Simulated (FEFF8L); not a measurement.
# Fine structure above the S K edge of WS₂

Tungstenite (WS₂) in the trigonal space group R3m; a = 3.158 Å and c = 18.490 Å. The EXAFS of one S site was computed with FEFF from the structure: scattering paths within 5 Å, amplitude factor 1. Left: the oscillations, weighted by k². Right: the size of their Fourier transform over k from 3 to 11.5 1/Å. Ticks at the foot mark the neighbours' distances.

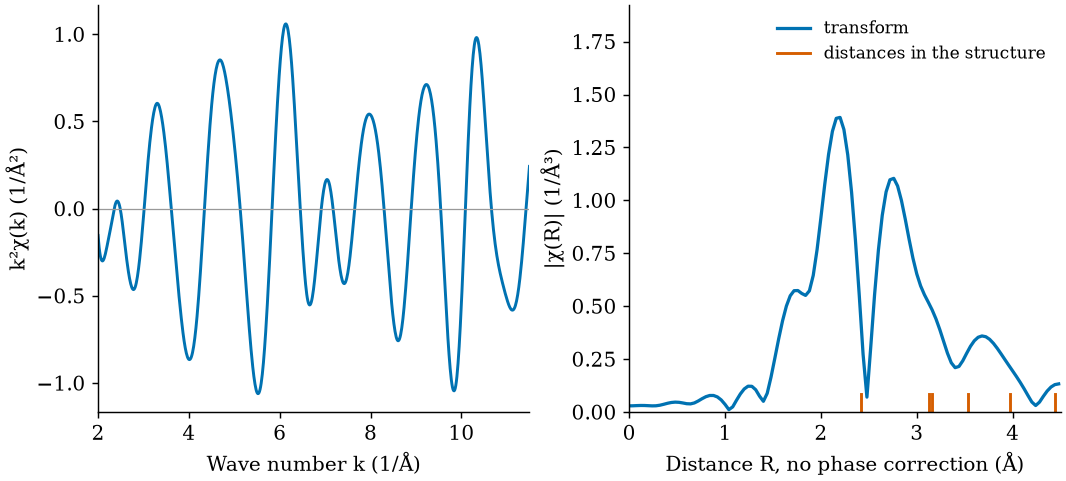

The nearest neighbours are three W at 2.42 Å, seven S at 3.13 to 3.16 Å, three S at 3.54 Å and three W at 3.98 Å. The transform's peaks needn't stand at these distances: no phase correction is made, shells interfere, scattering over several neighbours adds peaks of its own, and a heavy neighbour alone can give two peaks. The crystal has two inequivalent S sites, over which a measurement averages. The highest peak lies at 2.18 Å. Thermal motion is put in for 20 K by a Debye model, whose Debye temperature of 270 K is assumed. As all pairs share one Debye temperature, stiff bonds come out too soft and soft ones too stiff.

Run time: 6.5 s on 1 thread of AMD EPYC 9R14 (Zen 4), shared host (FEFF8L, EXAFS paths, WS2, core hole full).
